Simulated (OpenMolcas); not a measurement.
Multiconfigurational calculation, with input and output: Cr³⁺

Cr³⁺, among 6 point charges of −1 e at 1.75 Å, trigonal prism (D3h), axial distortion 1.02, whose field is part of the energies. Computed at this level: state-averaged CASSCF, active space 3 electrons in the shell 3d, basis ANO-RCC-VDZP, DKH2 scalar Hamiltonian, spin-orbit coupling by RASSI with atomic mean-field integrals (OpenMolcas).

The input:
```
&GATEWAY
Coord
1

Cr 0.0 0.0 0.0
Basis=ANO-RCC-VDZP
Group=NoSym
NoMove
AngMom=0.0 0.0 0.0
AMFI
XField
6 Angstrom 0
1.342186 0.000000 1.122959 -1.000000
-0.671093 1.162367 1.122959 -1.000000
-0.671093 -1.162367 1.122959 -1.000000
1.342186 0.000000 -1.122959 -1.000000
-0.671093 1.162367 -1.122959 -1.000000
-0.671093 -1.162367 -1.122959 -1.000000
&SEWARD
&RASSCF
FileOrb=start.orb
Symmetry=1
Spin=4
nActEl=3 0 0
Inactive=9
Ras2=5
CIRoot=10 10 1
SDav=10
CIMx=300
Iter=120 100
PrWF=0.3
OrbListing=Nothing
MaxOrb=0
>>> COPY $Project.JobIph JOB001
&RASSCF
FileOrb=start.orb
Symmetry=1
Spin=2
nActEl=3 0 0
Inactive=9
Ras2=5
CIRoot=40 40 1
SDav=40
CIMx=300
Iter=120 100
PrWF=0.3
OrbListing=Nothing
MaxOrb=0
>>> COPY $Project.JobIph JOB002
&RASSI
NrOfJobIphs=2 10 40
1 2 3 4 5 6 7 8 9 10
1 2 3 4 5 6 7 8 9 10 11 12 13 14 15 16 17 18 19 20 21 22 23 24 25 26 27
28 29 30 31 32 33 34 35 36 37 38 39 40
IphNames
JOB001
JOB002
EJob
SpinOrbit
DIPRint=1.0
SOCoupling=1000.0
Subsets=2
Property=9
'ANGMOM' 1 'ANGMOM' 2 'ANGMOM' 3 'MLTPL  1' 1 'MLTPL  1' 2 'MLTPL  1' 3
'AMFI' 1 'AMFI' 2 'AMFI' 3
SOProperty=3
'ANGMOM' 1 'ANGMOM' 2 'ANGMOM' 3
```

The file start.orb holds starting orbitals from an earlier step. A driver script formed the levels outside the program, from RASSI's spin-orbit matrix and the active-space energies, averaged over the components of each term or state.

Launched with:
```bash
OMP_NUM_THREADS=1 MOLCAS_MEM=1689 MOLCAS_PROJECT=a pymolcas a.inp > a.log  # once for each step of the input, in one work folder
```

Log (extracts):
```
--- SEWARD ---
Basis set label: CR.ANO-RCC...5S4P2D1F.

      Electronic valence basis set:
      ------------------
      Associated Effective Charge  24.000000 au
      Associated Actual Charge     24.000000 au
      Nuclear Model: Point charge

      Shell  nPrim  nBasis  Cartesian Spherical Contaminant
         s      21       5        X
         p      15       4        X
         d      10       2                 X
         f       6       1                 X
                  Relativistic Douglas-Kroll-Hess integrals:
                    - DKH order of Hamiltonian: 2
                    - DKH order of Properties : 0
                  Atomic mean-field integrals
--- RASSCF ---
Wave function specifications:
      -----------------------------

      Number of closed shell electrons          18
      Number of electrons in active shells       3
      Max number of holes in RAS1 space          0
      Max nr of electrons in RAS3 space          0
      Number of inactive orbitals                9
      Number of active orbitals                  5
      Number of secondary orbitals              20
      Spin quantum number                      1.5
      State symmetry                             1
Orbital specifications:
      -----------------------

      Symmetry species                           1
                                                 a
      Frozen orbitals                            0
      Inactive orbitals                          9
      Active orbitals                            5
      RAS1 orbitals                              0
      RAS2 orbitals                              5
      RAS3 orbitals                              0
      Secondary orbitals                        20
      Deleted orbitals                           0
      Number of basis functions                 34
      Number of CSFs                            10
      Number of root(s) required                10
      Iter CI   SX   CI       RASSCF       Energy    max ROT     max BLB   max BLB  Level Ln srch  Step   QN
          iter iter root      energy       change     param      element    value   shift minimum  type update
 Nr of preliminary CI iterations:   1
      Total energies have been shifted. Add                -1000.00 au
        1   1    8    0   -52.94674058    0.00E+00  -2.16E-01*   9  22 1 -3.92E-01*  0.12   0.00    SX    NO
        2   1    8    0   -53.16512346   -2.18E-01* -4.37E-02    8  21 1  2.05E-01*  0.40   0.00    SX    NO
        3   1    7    0   -53.18350383   -1.84E-02* -2.00E-02    9  22 1 -3.76E-02*  0.30   0.00    SX    NO
        4   1    7    0   -53.18506969   -1.57E-03* -5.60E-03    8  21 1  1.92E-02*  0.34   0.00    SX    NO
        5   1    6    0   -53.18526415   -1.94E-04*  1.65E-03    9  22 1 -5.45E-03*  0.33   0.75    QN   YES
        6   1    5    0   -53.18528992   -2.58E-05*  9.37E-05    8  21 1  1.62E-04*  0.33   1.01    QN   YES
        7   1    5    0   -53.18529000   -8.52E-08*  3.05E-05    8  10 1 -5.68E-05   0.33   1.32    QN   YES
        8   1    4    0   -53.18529001   -6.53E-09  -2.76E-06    7  14 1  9.00E-06   0.33   1.03    QN   YES
      Convergence after  8 iterations
        9   1    4    0   -53.18529001   -8.25E-11  -2.76E-06    7  14 1  2.69E-06   0.33   1.03    QN   YES
      Natural orbitals and occupation numbers for root  1
      sym 1:   0.905427   0.094573   1.000000   0.094573   0.905427
      Natural orbitals and occupation numbers for root  2
      sym 1:   0.728572   0.271428   0.271428   0.728572   1.000000
      Natural orbitals and occupation numbers for root  3
      sym 1:   0.728571   0.728571   1.000000   0.271429   0.271429
::    RASSCF root number  1 Total energy:  -1053.22424085
::    RASSCF root number  2 Total energy:  -1053.21341459
::    RASSCF root number  3 Total energy:  -1053.21341458
::    RASSCF root number  4 Total energy:  -1053.20944527
::    RASSCF root number  5 Total energy:  -1053.20943875
::    RASSCF root number  6 Total energy:  -1053.19777671
::    RASSCF root number  7 Total energy:  -1053.19777671
::    RASSCF root number  8 Total energy:  -1053.13558305
::    RASSCF root number  9 Total energy:  -1053.13558305
::    RASSCF root number 10 Total energy:  -1053.11622652
--- RASSCF ---
Wave function specifications:
      -----------------------------

      Number of closed shell electrons          18
      Number of electrons in active shells       3
      Max number of holes in RAS1 space          0
      Max nr of electrons in RAS3 space          0
      Number of inactive orbitals                9
      Number of active orbitals                  5
      Number of secondary orbitals              20
      Spin quantum number                      0.5
      State symmetry                             1
Orbital specifications:
      -----------------------

      Symmetry species                           1
                                                 a
      Frozen orbitals                            0
      Inactive orbitals                          9
      Active orbitals                            5
      RAS1 orbitals                              0
      RAS2 orbitals                              5
      RAS3 orbitals                              0
      Secondary orbitals                        20
      Deleted orbitals                           0
      Number of basis functions                 34
      Number of CSFs                            40
      Number of root(s) required                40
      Iter CI   SX   CI       RASSCF       Energy    max ROT     max BLB   max BLB  Level Ln srch  Step   QN
          iter iter root      energy       change     param      element    value   shift minimum  type update
 Nr of preliminary CI iterations:   1
      Total energies have been shifted. Add                -1000.00 au
        1   1    7    0   -53.07053464    0.00E+00  -1.65E-02   10  23 1 -1.34E-02*  0.32   0.00    SX    NO
        2   1    6    0   -53.07159643   -1.06E-03* -1.57E-03    7  21 1 -1.44E-02*  0.30   0.00    SX    NO
        3   1    6    0   -53.07168493   -8.85E-05*  1.64E-03    7  21 1  1.95E-03*  0.31   0.00    SX    NO
        4   1    6    0   -53.07169404   -9.11E-06*  3.39E-04    9  22 1 -1.47E-03*  0.31   0.00    SX    NO
        5   1    6    0   -53.07169509   -1.05E-06*  1.38E-04    7  21 1  3.62E-04*  0.31   0.76    QN   YES
        6   1    4    0   -53.07169524   -1.49E-07*  1.51E-05    6  16 1 -2.27E-05   0.31   1.04    QN   YES
        7   1    3    0   -53.07169525   -1.55E-09   4.06E-06    6  16 1 -6.64E-06   0.31   1.21    QN   YES
      Convergence after  7 iterations
        8   1    3    0   -53.07169525   -6.21E-11   4.06E-06    7  10 1  3.83E-07   0.31   1.21    QN   YES
      Natural orbitals and occupation numbers for root  1
      sym 1:   0.937787   0.123569   0.875641   0.125026   0.937977
      Natural orbitals and occupation numbers for root  2
      sym 1:   0.937836   0.125026   0.875641   0.123569   0.937928
      Natural orbitals and occupation numbers for root  3
      sym 1:   0.483970   0.248648   1.246051   0.246586   0.774745
::    RASSCF root number  1 Total energy:  -1053.14027024
::    RASSCF root number  2 Total energy:  -1053.14027024
::    RASSCF root number  3 Total energy:  -1053.13433393
::    RASSCF root number  4 Total energy:  -1053.13433393
::    RASSCF root number  5 Total energy:  -1053.13354360
::    RASSCF root number  6 Total energy:  -1053.13337937
::    RASSCF root number  7 Total energy:  -1053.13089132
::    RASSCF root number  8 Total energy:  -1053.12775879
::    RASSCF root number  9 Total energy:  -1053.12775879
::    RASSCF root number 10 Total energy:  -1053.11464711
::    RASSCF root number 11 Total energy:  -1053.11329209
::    RASSCF root number 12 Total energy:  -1053.11329209
::    RASSCF root number 13 Total energy:  -1053.10665123
::    RASSCF root number 14 Total energy:  -1053.10665123
::    RASSCF root number 15 Total energy:  -1053.10526772
::    RASSCF root number 16 Total energy:  -1053.10521052
::    RASSCF root number 17 Total energy:  -1053.10134003
::    RASSCF root number 18 Total energy:  -1053.10134003
::    RASSCF root number 19 Total energy:  -1053.10088041
::    RASSCF root number 20 Total energy:  -1053.10088041
::    RASSCF root number 21 Total energy:  -1053.10058799
::    RASSCF root number 22 Total energy:  -1053.10058799
::    RASSCF root number 23 Total energy:  -1053.09471418
::    RASSCF root number 24 Total energy:  -1053.08855263
::    RASSCF root number 25 Total energy:  -1053.08573054
::    RASSCF root number 26 Total energy:  -1053.08573054
::    RASSCF root number 27 Total energy:  -1053.08522901
::    RASSCF root number 28 Total energy:  -1053.08522901
::    RASSCF root number 29 Total energy:  -1053.03132599
::    RASSCF root number 30 Total energy:  -1053.03113948
--- RASSI ---
SPIN-FREE ENERGIES:
  (Shifted by EMIN (a.u.) =      -1053.2242408535)

 SF State       Relative EMIN(au)   Rel lowest level(eV)    D:o, cm**(-1)      L_eff

     1             0.0000000000        0.0000000000              0.0000         3.0
     2             0.0108262668        0.2945977286           2376.0909         3.0
     3             0.0108262692        0.2945977928           2376.0914         3.0
     4             0.0147955796        0.4026082312           3247.2544         3.0
     5             0.0148021036        0.4027857575           3248.6862         3.0
     6             0.0264641389        0.7201259065           5808.2071         3.0
     7             0.0264641403        0.7201259433           5808.2074         3.0
    11             0.0839706123        2.2849567639          18429.4192         4.3
    12             0.0839706123        2.2849567639          18429.4192         4.3
     8             0.0886578032        2.4125017255          19458.1387         1.0
     9             0.0886578071        2.4125018325          19458.1395         1.0
    13             0.0899069203        2.4464919341          19732.2882         3.9
    14             0.0899069203        2.4464919341          19732.2882         3.9
    15             0.0906972521        2.4679979586          19905.7460         4.0
    16             0.0908614840        2.4724669373          19941.7907         4.0
    17             0.0933495289        2.5401700862          20487.8534         3.7
    18             0.0964820651        2.6254107382          21175.3657         4.0
    19             0.0964820664        2.6254107744          21175.3660         4.0
    10             0.1080143379        2.9392198700          23706.4070         1.1
    20             0.1095937483        2.9821978141          24053.0475         2.3
    21             0.1109487640        3.0190696707          24350.4391         5.0
    22             0.1109487640        3.0190696707          24350.4391         5.0
    23             0.1175896220        3.1997766222          25807.9389         1.7
    24             0.1175896234        3.1997766621          25807.9393         1.7
    25             0.1189731338        3.2374238977          26111.5847         5.0
    26             0.1190303360        3.2389804468          26124.1391         5.0
    27             0.1229008233        3.3443017732          26973.6129         4.8
    28             0.1229008233        3.3443017732          26973.6129         4.8
    29             0.1233604465        3.3568087561          27074.4885         4.7
    30             0.1233604465        3.3568087561          27074.4885         4.7
    31             0.1236528595        3.3647657194          27138.6657         3.9
    32             0.1236528633        3.3647658242          27138.6666         3.9
    33             0.1295266780        3.5246004647          28427.8199         2.5
    34             0.1356882247        3.6922646914          29780.1231         4.5
    35             0.1385103110        3.7690575709          30399.4994         2.6
    36             0.1385103110        3.7690575709          30399.4994         2.6
    37             0.1390118386        3.7827048339          30509.5720         3.3
    38             0.1390118409        3.7827048961          30509.5725         3.3
    39             0.1929148652        5.2494809084          42339.9189         3.0
    40             0.1931013730        5.2545560461          42380.8527         3.0
Eigenvalues of complex Hamiltonian:
   -----------------------------------
  (Shifted by EMIN (a.u.) =      -1053.2242408535)

 SO State       Relative EMIN(au)   Rel lowest level(eV)    D:o, cm**(-1)     J-value

     1            -0.0004490225        0.0000000000              0.0000         3.0
     2            -0.0004490225        0.0000000000              0.0000         3.0
     3            -0.0001896806        0.0070570540             56.9190         3.0
     4            -0.0001896806        0.0070570540             56.9190         3.0
     5             0.0102334888        0.2906859404           2344.5402         3.1
     6             0.0102334888        0.2906859404           2344.5402         3.1
     7             0.0107482221        0.3046925488           2457.5111         3.6
     8             0.0107482221        0.3046925488           2457.5111         3.6
     9             0.0110157296        0.3119717990           2516.2223         3.3
    10             0.0110157296        0.3119717990           2516.2223         3.3
    11             0.0113489627        0.3210395339           2589.3585         2.9
    12             0.0113489627        0.3210395339           2589.3585         2.9
    13             0.0126574175        0.3566444026           2876.5311         1.6
    14             0.0126574175        0.3566444026           2876.5311         1.6
    15             0.0140038626        0.3932830404           3172.0416         2.0
    16             0.0140038626        0.3932830404           3172.0416         2.0
    17             0.0153697933        0.4304519073           3471.8288         2.0
    18             0.0153697933        0.4304519073           3471.8288         2.0
    19             0.0167633997        0.4683738690           3777.6900         1.7
    20             0.0167633997        0.4683738690           3777.6900         1.7
    21             0.0252015695        0.6979881670           5629.6542         2.8
    22             0.0252015695        0.6979881670           5629.6542         2.8
    23             0.0261860796        0.7247780519           5845.7292         3.2
    24             0.0261860796        0.7247780519           5845.7292         3.2
    25             0.0270521707        0.7483455915           6035.8142         3.2
    26             0.0270521707        0.7483455915           6035.8142         3.2
    27             0.0278090526        0.7689413970           6201.9306         2.7
    28             0.0278090526        0.7689413970           6201.9306         2.7
    29             0.0835409405        2.2854833242          18433.6662         2.0
    30             0.0835409405        2.2854833242          18433.6662         2.0
    31             0.0840259908        2.2986822156          18540.1224         2.2
    32             0.0840259908        2.2986822156          18540.1224         2.2
    33             0.0877710599        2.4005907370          19362.0701         1.2
    34             0.0877710599        2.4005907370          19362.0701         1.2
    35             0.0882528118        2.4136998749          19467.8024         1.6
    36             0.0882528118        2.4136998749          19467.8024         1.6
    37             0.0886521471        2.4245663423          19555.4464         2.0
    38             0.0886521471        2.4245663423          19555.4464         2.0
    39             0.0891394488        2.4378264953          19662.3967         1.8
    40             0.0891394488        2.4378264953          19662.3967         1.8
    41             0.0892566240        2.4410149948          19688.1137         3.2
Weights of the five most important spin-orbit-free states for each spin-orbit state.

 SO State  Total energy (au)           Spin-free states, spin, and weights
 -------------------------------------------------------------------------------------------------------
    1        -0.000449       1 1.5  0.9638    2 1.5  0.0178    3 1.5  0.0178   17 0.5  0.0004   33 0.5  0.0001
    2        -0.000449       1 1.5  0.9638    2 1.5  0.0178    3 1.5  0.0178   17 0.5  0.0004   33 0.5  0.0001
    3        -0.000190       1 1.5  0.9852    2 1.5  0.0072    3 1.5  0.0072   18 0.5  0.0001   19 0.5  0.0001
    4        -0.000190       1 1.5  0.9852    2 1.5  0.0072    3 1.5  0.0072   18 0.5  0.0001   19 0.5  0.0001
    5         0.010233       2 1.5  0.4974    3 1.5  0.4974    1 1.5  0.0039    6 1.5  0.0005    7 1.5  0.0005
    6         0.010233       2 1.5  0.4974    3 1.5  0.4974    1 1.5  0.0039    6 1.5  0.0005    7 1.5  0.0005
    7         0.010748       2 1.5  0.4807    3 1.5  0.4807    1 1.5  0.0317    6 1.5  0.0031    7 1.5  0.0031
    8         0.010748       2 1.5  0.4807    3 1.5  0.4807    1 1.5  0.0317    6 1.5  0.0031    7 1.5  0.0031
    9         0.011016       3 1.5  0.4856    2 1.5  0.4856    1 1.5  0.0144    6 1.5  0.0049    7 1.5  0.0049
   10         0.011016       3 1.5  0.4856    2 1.5  0.4856    1 1.5  0.0144    6 1.5  0.0049    7 1.5  0.0049
   11         0.011349       3 1.5  0.4958    2 1.5  0.4957    6 1.5  0.0033    7 1.5  0.0033    4 1.5  0.0007
   12         0.011349       3 1.5  0.4958    2 1.5  0.4957    6 1.5  0.0033    7 1.5  0.0033    4 1.5  0.0007
```

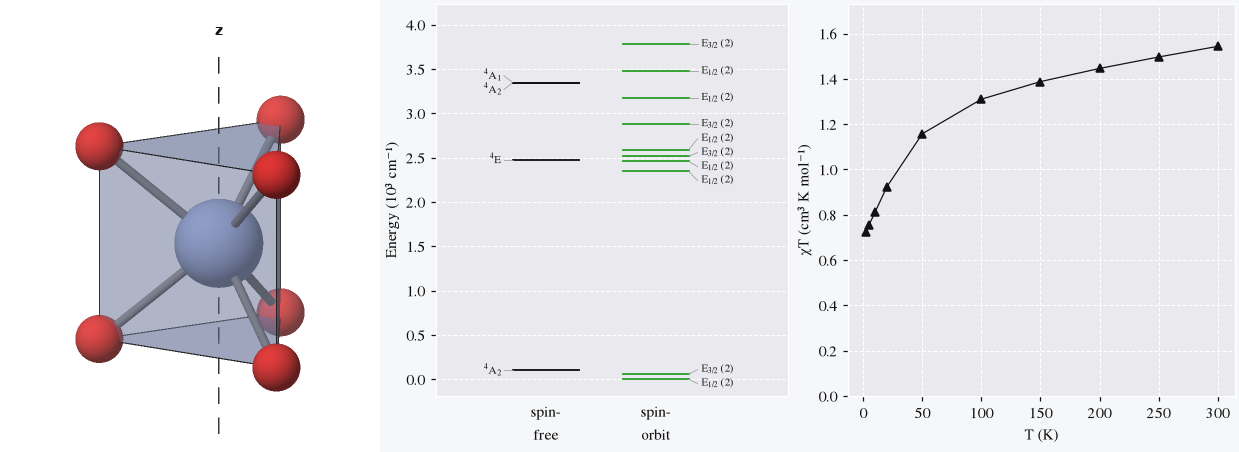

**Figure 1.** Cr³⁺ (3d³) among 6 point charges of −1 e at 1.75 Å, arranged as: trigonal prism (D3h), axial distortion 1.02, with its levels and susceptibility. Labels give the representation in O, Td, D4 or D3 as the site allows (double group for half-integer spin) where it could be assigned and, in brackets, the degeneracy; spin-free states, where drawn, share the zero of the spin-orbit levels. Powder susceptibility by Van Vleck's formula. The ground level is E₁/₂, a Kramers doublet, 100 % from states of spin multiplicity 4. Its principal g values are 1.99, 3.03 and 3.03. The next level lies at 57 cm⁻¹ (E₃/₂). The lowest spin-free state is ⁴A₂, from the free-ion F term; of the same spin there follow at 2,380 cm⁻¹ (⁴E), 3,250 cm⁻¹ (⁴A₂) and 3,250 cm⁻¹ (⁴A₁) above it. χT is 0.722 cm³ K mol⁻¹ at 2 K and 1.54 at 300 K, an effective moment of 3.51 μB.

Results in brief:

| quantity | value |
| --- | --- |
| outcome | converged |
| energy of the lowest spin-free term | −1053.22424 hartree |
| energy of the lowest spin-orbit level | −1053.22469 hartree |
| largest spread among components of a term | 0.0 cm⁻¹ |
| hardware | 1 thread of Arm Neoverse V2, 24 GiB of memory available, shared host |
| wall time | 9.3 s |

Remarks:

Without dynamic correlation the splittings between terms come out too large, often by 20 to 50 %. Limits: point charges lack covalency, field too small at true ligand charges.
